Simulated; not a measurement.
# Dopants and impurities in SiO₂

Foreign atoms in SiO₂ (P3₁21): C on an O site (C_O); N on an O site (N_O); P on an O site (P_O); Br on an O site (Br_O); S on an O site (S_O). All were run with r²SCAN. Each line is the lowest formation energy of one defect, its slope the charge, its dots the transition levels. Chemical potentials are those of the pure elements.

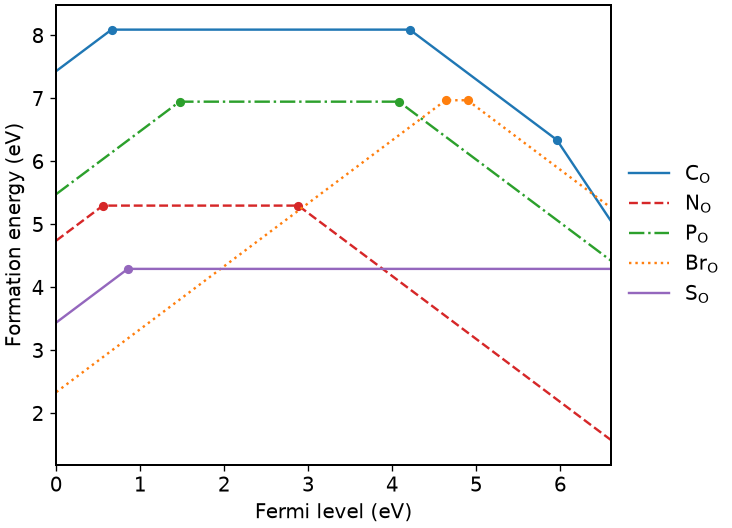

S_O is a donor with its level in the gap, 5.75 eV below the conduction edge. C_O, N_O, P_O and Br_O can act either way, depending on the Fermi level.

| defect | charge states | transition levels above the valence edge (eV) |
| --- | --- | --- |
| C_O | +1 to −2 | +1/0 at 0.66, 0/−1 at 4.21 and −1/−2 at 5.96 |
| N_O | +1 to −1 | +1/0 at 0.55 and 0/−1 at 2.88 |
| P_O | +1 to −1 | +1/0 at 1.47 and 0/−1 at 4.08 |
| Br_O | +1 to −1 | +1/0 at 4.63 and 0/−1 at 4.89 |
| S_O | +1 to 0 | +1/0 at 0.85 |

Charged states carry finite-size corrections of up to 1.54 eV. The gap is 6.60 eV in r²SCAN, as a rule still less than the measured one. Compounds of the foreign elements can set lower chemical potentials, which raises each defect's energy by an amount of its own and leaves its levels alone; so compare slopes and levels rather than heights.

Values given without a source come from calculations.

Measured cost of this study's runs, whether or not they are used above:

| run | level | formula | atoms | charge | k-mesh | cutoff | hardware | runs | wall time |
| --- | --- | --- | --- | --- | --- | --- | --- | --- | --- |
| relaxation of atoms | r2SCAN | Si24CO47; Si24PO47; Si24BrO47 | 72 | -2 to +1 | 1×1×1 | 500 eV | 4 threads of Arm Neoverse V1, shared host | 6 | 2.7 to 11 min each |
| relaxation of atoms | r2SCAN, spin-polarised | Si24CO47; Si24PO47; Si24BrO47 | 72 | -1 to +1 | 1×1×1 | 500 eV | 4 threads of Arm Neoverse V1, shared host | 7 | 4.7 to 12 min each |
| relaxation of atoms and bands | r2SCAN | SiO2 | 9 | 0 | 2×2×2 | 500 eV | 4 threads of Arm Neoverse V1, shared host | 3 | 77 to 86 s each |
| SCF, from a saved state | r2SCAN | Si24CO47; Si24PO47; Si24BrO47 | 72 | -2 to +1 | 2×2×2 | 500 eV | 4 threads of Arm Neoverse V1, shared host | 10 | 1.7 to 2.3 min each |
| SCF and fields at the nuclei, from a saved state | r2SCAN, spin-polarised | Si24CO47; Si24PO47; Si24BrO47 | 72 | -1 to +1 | 2×2×2 | 500 eV | 4 threads of Arm Neoverse V1, shared host | 7 | 3.7 to 6.3 min each |
| SCF and bands | r2SCAN | SiO2 | 9 | 0 | 4×4×4 | 500 eV | 4 threads of Arm Neoverse V1, shared host | 3 | 45 to 54 s each |
| place-levels (post-processing) | r2SCAN | Si24CO47; Si24PO47; Si24BrO47 | 72 | 0 | – | – | 4 threads of Arm Neoverse V1, shared host | 3 | 0.36 to 0.67 s each |
| relaxation of atoms | r2SCAN | Si24NO47 | 72 | -1 to +1 | 1×1×1 | 500 eV | 8 threads of Arm Neoverse V2, shared host | 2 | 2.3 to 4 min each |
| relaxation of atoms | r2SCAN, spin-polarised | Si24NO47 | 72 | 0 to +1 | 1×1×1 | 500 eV | 8 threads of Arm Neoverse V2, shared host | 2 | 3.4 to 5.3 min each |
| relaxation of atoms and bands | r2SCAN | SiO2 | 9 | 0 | 2×2×2 | 500 eV | 8 threads of Arm Neoverse V2, overloaded host | 1 | 2 min |
| SCF, from a saved state | r2SCAN | Si24NO47 | 72 | -1 | 2×2×2 | 500 eV | 8 threads of Arm Neoverse V2, overloaded host | 1 | 3.2 min |
| SCF, from a saved state | r2SCAN, spin-polarised | Si24NO47 | 72 | 0 | 2×2×2 | 500 eV | 8 threads of Arm Neoverse V2, overloaded host | 1 | 7.3 min |
| SCF and fields at the nuclei, from a saved state | r2SCAN, spin-polarised | Si24NO47 | 72 | 0 to +1 | 2×2×2 | 500 eV | 8 threads of Arm Neoverse V2, shared host | 2 | 2.2 to 2.8 min each |
| SCF, from a saved state | r2SCAN | Si24NO47 | 72 | +1 | 2×2×2 | 500 eV | 8 threads of Arm Neoverse V2, shared host | 1 | 79 s |
| SCF, from a saved state | r2SCAN, spin-polarised | Si24NO47 | 72 | 0 | 2×2×2 | 500 eV | 8 threads of Arm Neoverse V2, shared host | 2 | 3.3 to 3.7 min each |
| SCF and bands | r2SCAN | SiO2 | 9 | 0 | 4×4×4 | 500 eV | 8 threads of Arm Neoverse V2, shared host | 1 | 28 s |
| place-levels (post-processing) | r2SCAN | Si24NO47 | 72 | 0 | – | – | 8 threads of Arm Neoverse V2, shared host | 1 | 0.52 s |
| SCF, from a saved state | r2SCAN, spin-polarised | Si24PO47; Si24BrO47 | 72 | 0 | 2×2×2 | 500 eV | 4 threads of Arm Neoverse V1, shared host | 5 | 5.1 to 5.6 min each |
| relaxation of atoms | r2SCAN, spin-polarised | Si24SO47 | 72 | -1 to +1 | 1×1×1 | 500 eV | 4 threads of Arm Neoverse V2, shared host | 2 | 5 to 5.6 min each |
| relaxation of atoms | r2SCAN | Si24SO47 | 72 | 0 | 1×1×1 | 500 eV | 4 threads of Arm Neoverse V2, shared host | 1 | 2.1 min |
| relaxation of atoms and bands | r2SCAN | SiO2 | 9 | 0 | 2×2×2 | 500 eV | 4 threads of Arm Neoverse V2, shared host | 1 | 61 s |
| SCF and fields at the nuclei, from a saved state | r2SCAN, spin-polarised | Si24SO47 | 72 | -1 to +1 | 2×2×2 | 500 eV | 4 threads of Arm Neoverse V2, shared host | 2 | 3.2 to 4.5 min each |
| SCF, from a saved state | r2SCAN | Si24SO47 | 72 | 0 | 2×2×2 | 500 eV | 4 threads of Arm Neoverse V2, shared host | 3 | 87 to 89 s each |
| SCF and bands | r2SCAN | SiO2 | 9 | 0 | 4×4×4 | 500 eV | 4 threads of Arm Neoverse V2, shared host | 1 | 37 s |
| place-levels (post-processing) | r2SCAN | Si24SO47 | 72 | 0 | – | – | 4 threads of Arm Neoverse V2, shared host | 1 | 0.3 s |

Each time is that of one step. Some steps read the files of earlier runs, which need not all be listed here.
